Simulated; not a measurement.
# The crystal structure of CrPbO₃

CrPbO₃, tetragonal, space group P4/mmm (No. 123), a = 3.874 Å and c = 3.790 Å. The picture shows the structure after relaxing cell and atoms with PBE with D4 dispersion.

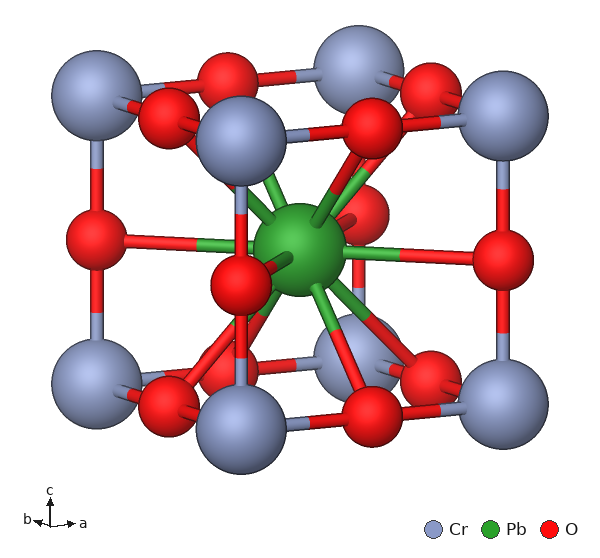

An atom on a face belongs half to this cell, one on an edge a quarter and one at a corner an eighth, since the neighbouring cells share it. That gives:

| element | place | drawn | share of each | atoms |
| --- | --- | --- | --- | --- |
| Cr | at a corner | 8 | 1/8 | 1 |
| Pb | inside | 1 | 1 | 1 |
| O | on an edge | 12 | 1/4 | 3 |

So the cell holds 1 Cr, 1 Pb and 3 O, which is one formula unit of CrPbO₃.

Its volume is 56.87 Å³ and the atoms in it weigh 307.19 u, so the density is 307.19 × 1.6605 / 56.87 = 8.97 g/cm³.

Whether CrPbO₃ takes this structure at room conditions isn't tested here.

Cost of the run (cell relaxation, PBE+D4, spin-polarised, CrPbO3, 10 atoms, k-mesh 8×8×8, cutoff 420 eV): 3 min of wall time on 4 threads of Arm Neoverse V1, shared host.
